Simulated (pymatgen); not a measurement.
# Replacing Cl by Br in SiCl₂: what the powder lines tell

SiCl₂ in the orthorhombic space group P2₁2₁2₁, a = 4.027 Å, b = 7.189 Å and c = 13.796 Å (computed by DFT). Kinematic patterns for Cu Kα₁ radiation (1.5406 Å), with 5 %, 40 % and 50 % of the Cl atoms replaced at random by Br. Each pattern is scaled to its strongest line.

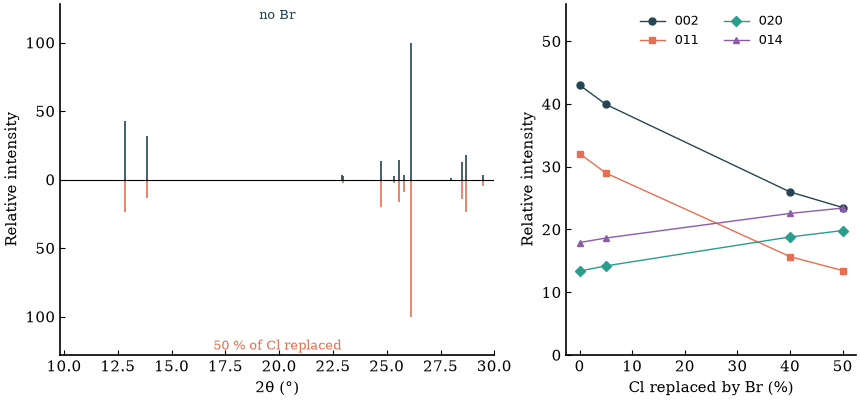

(002) at 12.82° changes most, from 43 % of the strongest line to 23 %. Br has 35 electrons, Cl 17, so the site scatters X-rays more strongly, and lines in which it adds to or cancels the other atoms grow or fade. The cell was kept fixed, so the lines stay where they are; in a real solid solution the lattice constants would change too and shift them. The run says nothing on whether this crystal structure is the stable one.

What the underlying runs cost (pymatgen, X-ray powder pattern, SiCl2): 4 runs, 1.4 s each, on 1 thread of Arm Neoverse V1, shared host.
